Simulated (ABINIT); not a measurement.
# CaH2O2 (C2): G0W0 with ABINIT, start to end, part 2 of 3

Wanted: ground state, empty states, screening and self-energy for CaH2O2 (C2).

ABINIT 10.8.3; LDA and many-body steps on it, plane waves. Known limits of the many-body steps: not at the basis limit; coarse k mesh.

So far. Step 2 (Ground state): The gap is indirect, with the least direct gap 0.05 eV higher.

### Step 3. Bands along the symmetry lines

Level of this step: DFT, LDA, plane waves, norm-conserving pseudopotentials (ABINIT).

The cheap functional maps the bands first; the places of the edges decide which points the dearer methods must see.

run.abi

```
acell 3*1.0 Angstrom
rprim 
  3.158491000000 -1.795717000000 -0.000000000000
  3.158491000000 1.795717000000 -0.000000000000
  -0.632559000000 -0.000000000000 4.971124000000
ntypat 3
znucl 20 1 8
natom 5
typat 1 2 2 3 3
xred 
  0.945035000000 0.054965000000 0.000000000000
  0.146910000000 0.430865000000 0.583473000000
  0.569135000000 0.853090000000 0.416527000000
  0.254064000000 0.361237000000 0.769702000000
  0.638763000000 0.745936000000 0.230298000000
pp_dirpath "pseudos"
pseudos "Ca.upf, H.upf, O.upf"
ecut 36
iscf -2
irdden 1
kptopt 0
nkpt 76
kpt 
  0.00000000 0.00000000 0.00000000
  -0.04151460 0.04151460 0.00000000
  -0.08302921 0.08302921 0.00000000
  -0.12454381 0.12454381 0.00000000
  -0.16605841 0.16605841 0.00000000
  -0.20757302 0.20757302 0.00000000
  -0.24908762 0.24908762 0.00000000
  -0.29060223 0.29060223 0.00000000
  -0.33211683 0.33211683 0.00000000
  -0.66788317 -0.33211683 0.00000000
  -0.64689777 -0.35310223 0.00000000
  -0.62591238 -0.37408762 0.00000000
  -0.60492698 -0.39507302 0.00000000
  -0.58394159 -0.41605841 0.00000000
  -0.56295619 -0.43704381 0.00000000
  -0.54197079 -0.45802921 0.00000000
  -0.52098540 -0.47901460 0.00000000
  -0.50000000 -0.50000000 0.00000000
  -0.43750000 -0.43750000 0.00000000
  -0.37500000 -0.37500000 0.00000000
  -0.31250000 -0.31250000 0.00000000
  -0.25000000 -0.25000000 0.00000000
  -0.18750000 -0.18750000 0.00000000
  -0.12500000 -0.12500000 0.00000000
  -0.06250000 -0.06250000 0.00000000
  0.00000000 0.00000000 0.00000000
  -0.06250000 -0.06250000 0.06250000
  -0.12500000 -0.12500000 0.12500000
  -0.18750000 -0.18750000 0.18750000
  -0.25000000 -0.25000000 0.25000000
  -0.31250000 -0.31250000 0.31250000
  -0.37500000 -0.37500000 0.37500000
  -0.43750000 -0.43750000 0.43750000
  -0.50000000 -0.50000000 0.50000000
  -0.52261870 -0.47738130 0.50000000
  -0.54523741 -0.45476259 0.50000000
  -0.56785611 -0.43214389 0.50000000
  -0.59047481 -0.40952519 0.50000000
  -0.61309352 -0.38690648 0.50000000
  -0.63571222 -0.36428778 0.50000000
  -0.65833093 -0.34166907 0.50000000
  -0.68094963 -0.31905037 0.50000000
  -0.31905037 0.31905037 0.50000000
  -0.27916907 0.27916907 0.50000000
  -0.23928778 0.23928778 0.50000000
  -0.19940648 0.19940648 0.50000000
  -0.15952519 0.15952519 0.50000000
  -0.11964389 0.11964389 0.50000000
  -0.07976259 0.07976259 0.50000000
  -0.03988130 0.03988130 0.50000000
  0.00000000 0.00000000 0.50000000
  0.00000000 0.00000000 0.43750000
  0.00000000 0.00000000 0.37500000
  0.00000000 0.00000000 0.31250000
  0.00000000 0.00000000 0.25000000
  0.00000000 0.00000000 0.18750000
  0.00000000 0.00000000 0.12500000
  0.00000000 0.00000000 0.06250000
  0.00000000 0.00000000 0.00000000
  -0.50000000 0.00000000 0.50000000
  -0.43750000 0.00000000 0.43750000
  -0.37500000 0.00000000 0.37500000
  -0.31250000 0.00000000 0.31250000
  -0.25000000 0.00000000 0.25000000
  -0.18750000 0.00000000 0.18750000
  -0.12500000 0.00000000 0.12500000
  -0.06250000 0.00000000 0.06250000
  0.00000000 0.00000000 0.00000000
  -0.06250000 0.00000000 0.00000000
  -0.12500000 0.00000000 0.00000000
  -0.18750000 0.00000000 0.00000000
  -0.25000000 0.00000000 0.00000000
  -0.31250000 0.00000000 0.00000000
  -0.37500000 0.00000000 0.00000000
  -0.43750000 0.00000000 0.00000000
  -0.50000000 0.00000000 0.00000000
istwfk *1
nband 19
nbdbuf 2
tolwfr 1e-08
nstep 40
prtwf 0
prtvol 0
indata_prefix "in"
outdata_prefix "out"
tmpdata_prefix "tmp"
```

Launch:

```bash
> OMP_NUM_THREADS=1 mpirun -n 4 abinit run.abi > log
```

Numbers of over 12 decimals in the logs are rounded to 6 here.

The log of the run:

```text
.Version 10.8.3 of ABINIT. v10.8.2 released Aug 2026.

 Symmetries : space group C2 (#  5); Bravais mC (1-face-center monocl.)
[... echo of the input left out ...]
== DATASET  1 ==================================================================
-   mpi_nproc: 4, omp_nthreads: 1 (-1 if OMP is not activated)

--- !DatasetInfo
iteration_state: {dtset: 1, }
dimensions: {natom: 5, nkpt: 76, mband: 19, nsppol: 1, nspinor: 1, nspden: 1, mpw: 3966, }
cutoff_energies: {ecut:  36.0, pawecutdg:  -1.0, }
electrons: {nelect:   2.40000000E+01, charge:   0.00000000E+00, occopt:   1.00000000E+00, tsmear:   1.00000000E-02, }

 Real(R)+Recip(G) space primitive vectors, cartesian coordinates (Bohr,Bohr^-1):
 R(1)=  5.9686830 -3.3934133  0.0000000  G(1)=  0.0837706 -0.1473443  0.0106595
 R(2)=  5.9686830  3.3934133  0.0000000  G(2)=  0.0837706  0.1473443  0.0106595
 R(3)= -1.1953633  0.0000000  9.3940629  G(3)=  0.0000000  0.0000000  0.1064502
 Unit cell volume ucvol=  3.8053861E+02 bohr^3
 Angles (23,13,12)=  9.62999696E+01  9.62999696E+01  5.92396100E+01 degrees

 getcut: wavevector=  0.0000  0.0000  0.0000  ngfft=  40  40  54
         ecut(hartree)=     36.000   => boxcut(ratio)=   2.11131

--- Pseudopotential description ------------------------------------------------
- Ca Generated using ONCVPSP code by D. R. Hamann
- 20.00000  10.00000  180309                  znucl, zion, pspdat
12 -1012 2 -1 1724                            pspcod,pspxc,lmax,lloc,mmax
     nproj     2     2     2
  pspatm : epsatm=   12.51424511
         --- l  ekb(1:nproj) -->
             0   10.026170    0.975458
             1    2.942990    0.445396
             2   -3.490458   -1.115963
 pspatm: atomic psp has been read  and splines computed

- H Generated using ONCVPSP code by D. R. Hamann
-  1.00000   1.00000  180309                  znucl, zion, pspdat
12 -1012 1 -1 1180                            pspcod,pspxc,lmax,lloc,mmax
     nproj     2     1     0
  pspatm : epsatm=    0.35439867
         --- l  ekb(1:nproj) -->
[...]
1   -0.275071
 pspatm: atomic psp has been read  and splines computed

- O Generated using ONCVPSP code by D. R. Hamann
-  8.00000   6.00000  201201                  znucl, zion, pspdat
12 -1012 2 -1 926                             pspcod,pspxc,lmax,lloc,mmax
     nproj     2     2     1
  pspatm : epsatm=    6.27558587
         --- l  ekb(1:nproj) -->
[...]
2   -1.033686
 pspatm: atomic psp has been read  and splines computed

--------------------------------------------------------------------------------

================================================================================
 prteigrs : about to open file out_EIG
 Non-SCF case, kpt    1 (  0.00000  0.00000  0.00000), residuals and eigenvalues=
  3.40E-09  2.03E-09  2.14E-09  4.86E-09  2.31E-09  4.28E-09  5.53E-09  3.77E-09
[...]
3.9000E-01
[...]
Non-SCF case, kpt   75 ( -0.43750  0.00000  0.00000), residuals and eigenvalues=
[...]
4.0667E-01
 Non-SCF case, kpt   76 ( -0.50000  0.00000  0.00000), residuals and eigenvalues=
[...]
-1.4237E-01 -1.3941E-01 -4.7669E-02 -1.9041E-02 -8.8469E-03 -3.6307E-03
  2.3880E-01  2.7677E-01  3.0113E-01  3.4338E-01  3.5416E-01  3.8483E-01
  4.0936E-01

--- !ResultsGS
iteration_state: {dtset: 1, }
comment   : Summary of ground state results
lattice_vectors:
- [  5.9686830,  -3.3934133,  -0.0000000, ]
- [  5.9686830,   3.3934133,  -0.0000000, ]
- [ -1.1953633,  -0.0000000,   9.3940629, ]
lattice_lengths: [   6.86589,    6.86589,    9.46981, ]
lattice_angles: [ 96.300,  96.300,  59.240, ] # degrees, (23, 13, 12)
lattice_volume:   3.8053861E+02
convergence: {deltae:  0.000E+00, res2:  0.000E+00, residm:  9.963E-09, diffor:  0.000E+00, }
etotal    :  -7.30302069E+01
entropy   :   0.00000000E+00
fermie    :   1.58557734E-02
cartesian_stress_tensor: null
pressure_GPa: null
xred      :
- [  9.4504E-01,   5.4965E-02,   0.0000E+00, Ca]
- [  1.4691E-01,   4.3087E-01,   5.8347E-01,  H]
- [  5.6913E-01,   8.5309E-01,   4.1653E-01,  H]
- [  2.5406E-01,   3.6124E-01,   7.6970E-01,  O]
- [  6.3876E-01,   7.4594E-01,   2.3030E-01,  O]
cartesian_forces: null
force_length_stats: {min: null, max: null, mean: null, }

 Integrated electronic density in atomic spheres:
 ------------------------------------------------
 Atom  Sphere_radius  Integrated_density
[...]
================================================================================

 ----iterations are completed or convergence reached----

 Mean square residual over all n,k,spin=   54.786E-10; max=  99.630E-10
 reduced coordinates (array xred) for    5 atoms
[...]
cartesian coordinates (angstrom) at end:
    1      3.158491    -1.598314     0.000000
    2      1.455816     0.509903     2.900517
    3      4.228607     0.509903     2.070607
    4      1.456541     0.192452     3.826284
    5      4.227882     0.192452     1.144840
 length scales=  1.889726125908  1.889726125908  1.889726125908 bohr
              =  1.000000000000  1.000000000000  1.000000000000 angstroms
 prteigrs : about to open file out_EIG
 Eigenvalues (hartree) for nkpt=  76  k points:
 kpt#   1, nband= 19, wtk=  1.00000, kpt=  0.0000  0.0000  0.0000 (reduced coord)
[...]
kpt#   2, nband= 19, wtk=  1.00000, kpt= -0.0415  0.0415  0.0000 (reduced coord)
[...]
kpt#   3, nband= 19, wtk=  1.00000, kpt= -0.0830  0.0830  0.0000 (reduced coord)
[...]
kpt#  75, nband= 19, wtk=  1.00000, kpt= -0.4375  0.0000  0.0000 (reduced coord)
[...]
0.35942    0.38396    0.40667
 kpt#  76, nband= 19, wtk=  1.00000, kpt= -0.5000  0.0000  0.0000 (reduced coord)
  -1.33127   -0.66976   -0.64625   -0.64265   -0.59022   -0.56698   -0.14237   -0.13941
  -0.04767   -0.01904   -0.00885   -0.00363    0.23880    0.27677    0.30113    0.34338
   0.35416    0.38483    0.40936

== END DATASET(S) ==============================================================
================================================================================

 -outvars: echo values of variables after computation  --------
            nband          19
             nkpt          76
          spgroup           5
 [... the other variables as echoed above ...]

 Calculation completed.
```

Wall time 34 s (4 MPI ranks of Arm Neoverse V1, shared host); peak memory 0.34 GiB.

Numbers from this step:

```
gap                        : 3.933 eV
k of the valence top       : 0, 0, 0.5
k of the conduction bottom : 0, 0, 0
least direct gap           : 3.987 eV
```

The gap is 3.933 eV, as in the run before at this level.

The electronic bands at the labelled points (eV, zero at the top of the highest filled band):

```
     point  band 9  band 10  band 11  band 12  band 13  band 14  band 15  band 16
         Γ   -0.97    -0.93    -0.08    -0.05     3.93     7.48     7.71     7.82
         C   -1.44    -1.21    -1.10    -0.25     6.58     7.11     7.22     8.73
jump to C2   -1.44    -1.21    -1.10    -0.25     6.58     7.11     7.22     8.73
        Y2   -1.92    -0.64    -0.62    -0.60     5.84     7.10     7.16     8.95
         Γ   -0.97    -0.93    -0.08    -0.05     3.93     7.48     7.71     7.82
        M2   -1.29    -1.18    -0.76    -0.33     6.55     7.50     8.28     8.30
         D   -1.10    -1.08    -0.87    -0.66     7.51     7.57     7.93     8.43
jump to D2   -1.10    -1.08    -0.87    -0.66     7.51     7.57     7.93     8.43
         A   -1.03    -0.93    -0.34     0.00     5.45     7.04     7.61     7.72
         Γ   -0.97    -0.93    -0.08    -0.05     3.93     7.48     7.71     7.82
jump to L2   -1.27    -0.88    -0.72    -0.37     6.53     7.33     7.79     8.77
         Γ   -0.97    -0.93    -0.08    -0.05     3.93     7.48     7.71     7.82
        V2   -1.73    -0.95    -0.67    -0.53     6.07     7.10     7.76     8.91
```

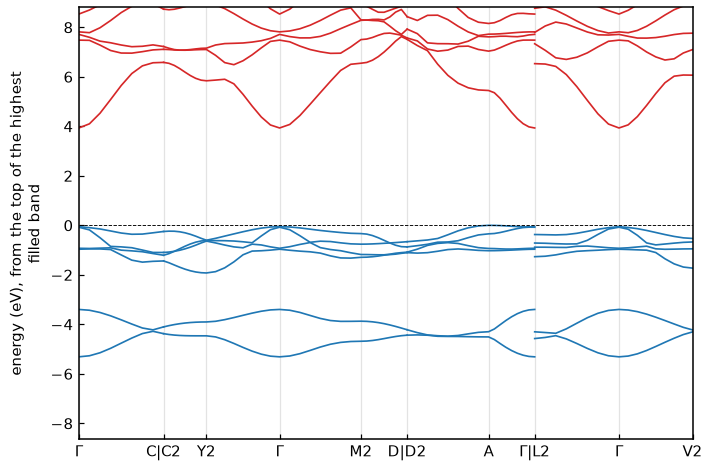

Electronic bands along the path; lines of filled and empty bands in two colours.

### Step 4. Empty states on the mesh, 4×4×2 mesh, 53 bands

The sums over transitions need many empty states on a uniform mesh; this step solves for them.

run.abi

```
acell 3*1.0 Angstrom
rprim 
  3.158491000000 -1.795717000000 -0.000000000000
  3.158491000000 1.795717000000 -0.000000000000
  -0.632559000000 -0.000000000000 4.971124000000
ntypat 3
znucl 20 1 8
natom 5
typat 1 2 2 3 3
xred 
  0.945035000000 0.054965000000 0.000000000000
  0.146910000000 0.430865000000 0.583473000000
  0.569135000000 0.853090000000 0.416527000000
  0.254064000000 0.361237000000 0.769702000000
  0.638763000000 0.745936000000 0.230298000000
pp_dirpath "pseudos"
pseudos "Ca.upf, H.upf, O.upf"
ecut 36
ngkpt 4 4 2
nshiftk 1
shiftk 0 0 0
kptopt 1
chksymbreak 0
iscf -2
irdden 1
istwfk *1
nband 53
nbdbuf 4
tolwfr 1e-09
nstep 60
prtvol 0
indata_prefix "in"
outdata_prefix "out"
tmpdata_prefix "tmp"
```

The log of the run:

```text
.Version 10.8.3 of ABINIT. v10.8.2 released Aug 2026.

 Symmetries : space group C2 (#  5); Bravais mC (1-face-center monocl.)
[... echo of the input left out ...]
== DATASET  1 ==================================================================
-   mpi_nproc: 4, omp_nthreads: 1 (-1 if OMP is not activated)

--- !DatasetInfo
iteration_state: {dtset: 1, }
dimensions: {natom: 5, nkpt: 14, mband: 53, nsppol: 1, nspinor: 1, nspden: 1, mpw: 3966, }
cutoff_energies: {ecut:  36.0, pawecutdg:  -1.0, }
electrons: {nelect:   2.40000000E+01, charge:   0.00000000E+00, occopt:   1.00000000E+00, tsmear:   1.00000000E-02, }

 Real(R)+Recip(G) space primitive vectors, cartesian coordinates (Bohr,Bohr^-1):
 R(1)=  5.9686830 -3.3934133  0.0000000  G(1)=  0.0837706 -0.1473443  0.0106595
 R(2)=  5.9686830  3.3934133  0.0000000  G(2)=  0.0837706  0.1473443  0.0106595
 R(3)= -1.1953633  0.0000000  9.3940629  G(3)=  0.0000000  0.0000000  0.1064502
 Unit cell volume ucvol=  3.8053861E+02 bohr^3
 Angles (23,13,12)=  9.62999696E+01  9.62999696E+01  5.92396100E+01 degrees

 getcut: wavevector=  0.0000  0.0000  0.0000  ngfft=  40  40  54
         ecut(hartree)=     36.000   => boxcut(ratio)=   2.11131

--- Pseudopotential description ------------------------------------------------
- Ca Generated using ONCVPSP code by D. R. Hamann
- 20.00000  10.00000  180309                  znucl, zion, pspdat
12 -1012 2 -1 1724                            pspcod,pspxc,lmax,lloc,mmax
     nproj     2     2     2
  pspatm : epsatm=   12.51424511
         --- l  ekb(1:nproj) -->
             0   10.026170    0.975458
             1    2.942990    0.445396
             2   -3.490458   -1.115963
 pspatm: atomic psp has been read  and splines computed

- H Generated using ONCVPSP code by D. R. Hamann
-  1.00000   1.00000  180309                  znucl, zion, pspdat
12 -1012 1 -1 1180                            pspcod,pspxc,lmax,lloc,mmax
     nproj     2     1     0
  pspatm : epsatm=    0.35439867
         --- l  ekb(1:nproj) -->
[...]
1   -0.275071
 pspatm: atomic psp has been read  and splines computed

- O Generated using ONCVPSP code by D. R. Hamann
-  8.00000   6.00000  201201                  znucl, zion, pspdat
12 -1012 2 -1 926                             pspcod,pspxc,lmax,lloc,mmax
     nproj     2     2     1
  pspatm : epsatm=    6.27558587
         --- l  ekb(1:nproj) -->
[...]
2   -1.033686
 pspatm: atomic psp has been read  and splines computed

--------------------------------------------------------------------------------

================================================================================
 prteigrs : about to open file out_EIG
 Non-SCF case, kpt    1 (  0.00000  0.00000  0.00000), residuals and eigenvalues=
  3.42E-10  4.58E-10  3.76E-10  4.25E-10  5.41E-10  5.50E-10  2.84E-10  5.27E-10
  1.70E-10  3.63E-10  8.36E-10  3.13E-10  2.42E-10  1.47E-10  3.34E-10  6.30E-10
  1.84E-10  2.10E-10  5.44E-10  2.72E-10  3.61E-10  3.11E-10  1.98E-10  1.92E-10
[...]
8.16E-10  8.07E-10  1.97E-09  4.12E-06  2.80E-07
 -1.3327E+00 -6.6068E-01 -6.3972E-01 -6.3966E-01 -6.0512E-01 -5.6371E-01
 -1.7938E-01 -1.0903E-01 -1.9616E-02 -1.8206E-02  1.3050E-02  1.3865E-02
  1.6039E-01  2.9081E-01  2.9932E-01  3.0308E-01  3.2950E-01  3.6480E-01
[...]
1.0336E+00  1.0930E+00  1.1464E+00  1.1557E+00  1.2026E+00  1.2939E+00
  1.3285E+00  1.3446E+00  1.4091E+00  1.4294E+00  1.4608E+00  1.4908E+00
  1.4952E+00  1.5115E+00  1.5503E+00  1.5863E+00  1.5916E+00
 prteigrs : prtvol=0 or 1, do not print more k-points.

--- !ResultsGS
iteration_state: {dtset: 1, }
comment   : Summary of ground state results
lattice_vectors:
- [  5.9686830,  -3.3934133,  -0.0000000, ]
- [  5.9686830,   3.3934133,  -0.0000000, ]
- [ -1.1953633,  -0.0000000,   9.3940629, ]
lattice_lengths: [   6.86589,    6.86589,    9.46981, ]
lattice_angles: [ 96.300,  96.300,  59.240, ] # degrees, (23, 13, 12)
lattice_volume:   3.8053861E+02
convergence: {deltae:  0.000E+00, res2:  0.000E+00, residm:  9.974E-10, diffor:  0.000E+00, }
etotal    :  -7.30302069E+01
entropy   :   0.00000000E+00
fermie    :   1.58557734E-02
cartesian_stress_tensor: null
pressure_GPa: null
xred      :
- [  9.4504E-01,   5.4965E-02,   0.0000E+00, Ca]
- [  1.4691E-01,   4.3087E-01,   5.8347E-01,  H]
- [  5.6913E-01,   8.5309E-01,   4.1653E-01,  H]
- [  2.5406E-01,   3.6124E-01,   7.6970E-01,  O]
- [  6.3876E-01,   7.4594E-01,   2.3030E-01,  O]
cartesian_forces: null
force_length_stats: {min: null, max: null, mean: null, }

 Integrated electronic density in atomic spheres:
 ------------------------------------------------
 Atom  Sphere_radius  Integrated_density
[...]
================================================================================

 ----iterations are completed or convergence reached----

 Mean square residual over all n,k,spin=   44.230E-11; max=  99.743E-11
 reduced coordinates (array xred) for    5 atoms
[...]
0.254064000000      0.361237000000      0.769702000000
       0.638763000000      0.745936000000      0.230298000000

 cartesian coordinates (angstrom) at end:
    1      3.158491    -1.598314     0.000000
    2      1.455816     0.509903     2.900517
    3      4.228607     0.509903     2.070607
    4      1.456541     0.192452     3.826284
    5      4.227882     0.192452     1.144840
 length scales=  1.889726125908  1.889726125908  1.889726125908 bohr
              =  1.000000000000  1.000000000000  1.000000000000 angstroms
 prteigrs : about to open file out_EIG
 Eigenvalues (hartree) for nkpt=  14  k points:
 kpt#   1, nband= 53, wtk=  0.03125, kpt=  0.0000  0.0000  0.0000 (reduced coord)
[...]
0.97456    0.98796    0.99538    1.03339    1.03364    1.09302    1.14636    1.15565
   1.20255    1.29387    1.32851    1.34461    1.40909    1.42944    1.46078    1.49081
   1.49521    1.51151    1.55029    1.58627    1.59158
 prteigrs : prtvol=0 or 1, do not print more k-points.

== END DATASET(S) ==============================================================
================================================================================

 -outvars: echo values of variables after computation  --------
            nband          53
             nkpt          14
          spgroup           5
 [... the other variables as echoed above ...]

 Calculation completed.
```

Run time: 19 s. Hardware: 4 MPI ranks; peak memory 0.31 GiB; 75 s of CPU time.

This step gave:

```yaml
gap: 3.933 eV
k_of_the_valence_top: 0, 0, 0.5
k_of_the_conduction_bottom: 0, 0, 0
least_direct_gap: 3.987 eV
k_points_computed: 14
lowest_point_of_the_top_converged_band_above_the_valence_top: 37.39 eV
```

On this mesh the gap is 3.933 eV.

[end of part 2 of 3]

[Paths, hosts, dates, memory and timing lines, banners, echoed tables and standing remarks are left out of the program output.]

[Logs are printed without paths, hosts, clocks, repeated set-up lines and the standing remarks that a program may print on its own settings, such as how far it seeks lower states.]

[Runs of the session that timed out or met a known fault of the program may be left out.]

[Hosts, paths, dates, database ids (printed as entryN), source tags and the programs' standing remarks are cut or masked in the printed files.]

[G0W0 gaps are taken among the corrected bands and points alone; a level outside them can change the order at an edge.]

[Where the unnamed code stands beside ABINIT at settings called matched, ABINIT's density can come from a denser mesh and the files from another edition; pairs whose starting gaps differed by over 0.03 eV were left out, so agreement reads better than it is.]
